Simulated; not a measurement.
# Relaxation around a Na interstitial in Na₂MoO₄

A Na interstitial in Na₂MoO₄, a crystal with space group Fd3̄m: neutral, in a supercell of 57 atoms whose total spin moment was set to 1 μB. The atoms were relaxed with PBEsol.

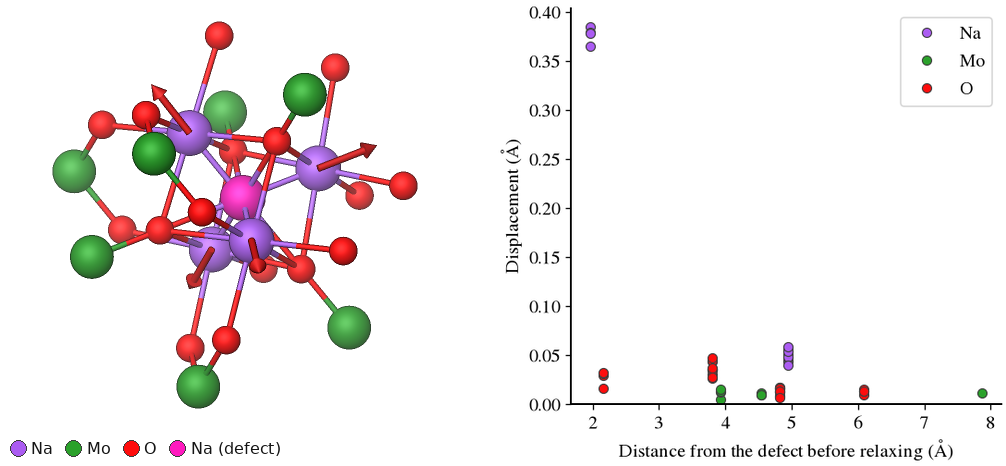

Left: the surroundings of the defect before relaxing, with arrows 4 times as long as the displacements. Right: how far each other atom moves.

The nearest neighbours of the Na atom are four Na and four O. Some of them move toward it and others away: Na from 1.97 Å to 2.34–2.35 Å; O from 2.16 Å to 2.13–2.14 Å. The largest displacement of another atom is 0.38 Å; beyond 4.5 Å, half the shortest distance between a defect and its periodic image, no atom moves by more than 0.06 Å.

Cost of the run (relaxation of atoms, PBEsol, spin-polarised, Na17Mo8O32, 57 atoms, k-mesh 1×1×1, cutoff 420 eV): 2.6 min of wall time on 4 threads of Arm Neoverse V2, shared host.
